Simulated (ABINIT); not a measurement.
# The band structure of AlN

AlN, hexagonal, space group P6₃/mmc (No. 194); a = 3.312 Å and c = 4.188 Å. The bands below were calculated in ABINIT with the LDA functional (a plane-wave cutoff of 980 eV). Dots are the computed points. Zero is the top of the valence band.

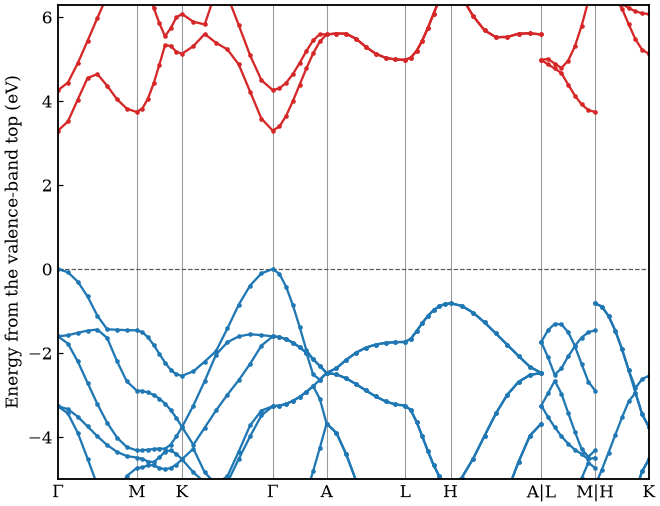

## Read from the plot

1. Where on the path does the valence band peak?
2. Where does the lowest empty state lie?
3. Is the gap on this path direct, and how large is it?

## Answers

1. At Γ.
2. At Γ.
3. Direct, 3.30 eV.

LDA as a rule gives too small a gap, so the measured one is probably larger. AlN normally takes another structure (P6₃mc).

Wall times in the study that this comes from, which may hold more runs than are used here (ABINIT, LDA, AlN, 4 atoms, cutoff 36 Ha), all on 4 MPI ranks of Arm Neoverse V2, shared host:

| run | k-mesh | wall time |
| --- | --- | --- |
| SCF | 6×6×6 | 8.1 s |
| bands | – | 10 s |

Each time is that of one step. Some steps read the files of earlier runs, which need not all be listed here.
